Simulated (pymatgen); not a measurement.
# Site occupancy in a powder pattern: Cs for Li in LiSiNO

LiSiNO (space group Pca2₁, No. 29); a = 5.181 Å, b = 6.341 Å and c = 4.742 Å (computed by DFT). Kinematic patterns for Cu Kα₁ radiation (1.5406 Å), with 5 %, 10 % and 50 % of the Li atoms replaced at random by Cs. Each pattern is scaled to its strongest line.

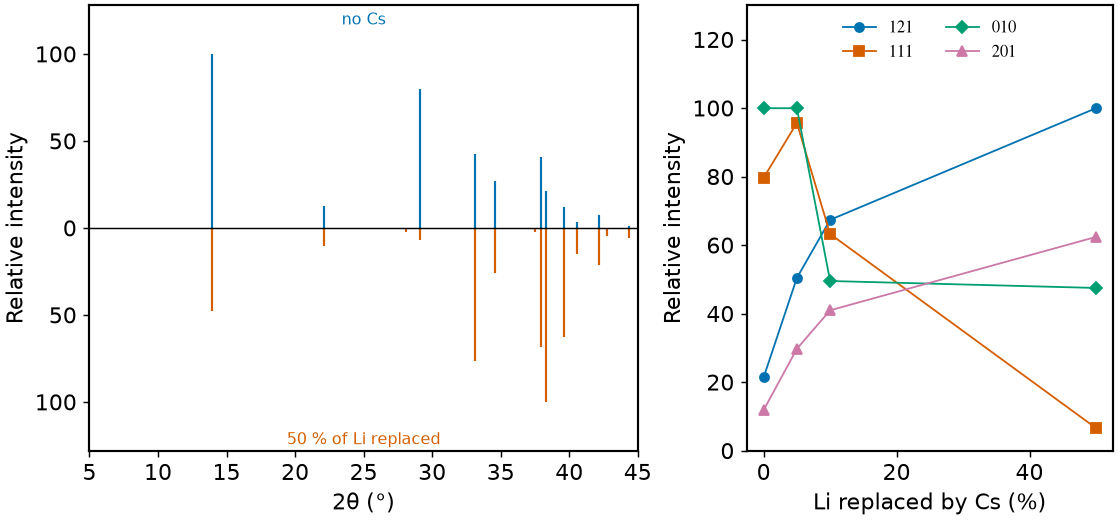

(121) at 38.28° changes most, from 21 % of the strongest line to 100 %. Cs has 55 electrons, Li 3, so the site scatters X-rays more strongly, and lines in which it adds to or cancels the other atoms grow or fade. The cell was kept fixed, so the lines stay where they are; in a real solid solution the lattice constants would change too and shift them. The structure is taken as given: this run doesn't tell whether it is the form that the compound takes at room conditions.

Measured cost of the runs behind these results (pymatgen, X-ray powder pattern, LiSiNO): 4 runs, 1.5 s each, on 1 thread of Arm Neoverse V1, shared host.
